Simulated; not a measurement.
The S⁺ ion in the configuration [Ne] 3s2 3p3 (high spin). Theory: scalar-relativistic Kohn-Sham, LDA (Slater exchange, Perdew-Wang correlation), spin-polarised, spherical densities, point nucleus (computed with the in-house radial solver).

```
Z 16
configuration [Ne] 3s2 3p3 4s0 3d0 4p0 4f0
relativity scalar-relativistic
functional lda,pw
spin polarised
nucleus point
c 137.035999084
```

Launched within a batch that task.json describes:
```bash
python run_ks.py task.json out
```

Wanted: the radial spin density.

The curve integrates to 3 unpaired electrons, held by 3p (+3). Its largest value, 1.83 electrons/bohr, lies near r = 1.5 bohr. Regions of the opposite sign are negligible.

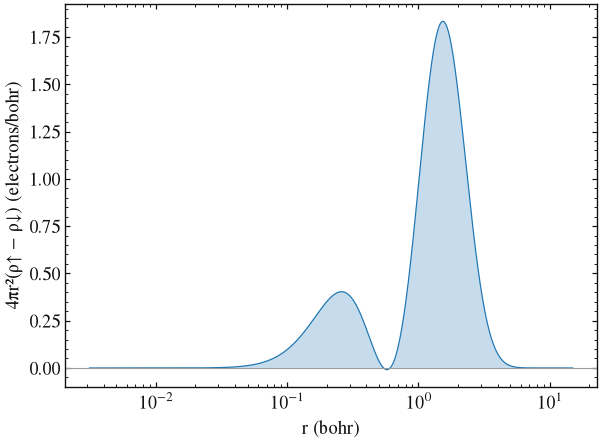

Time and hardware: the run behind this took 0.12 s of wall time on one thread (processor not recorded).
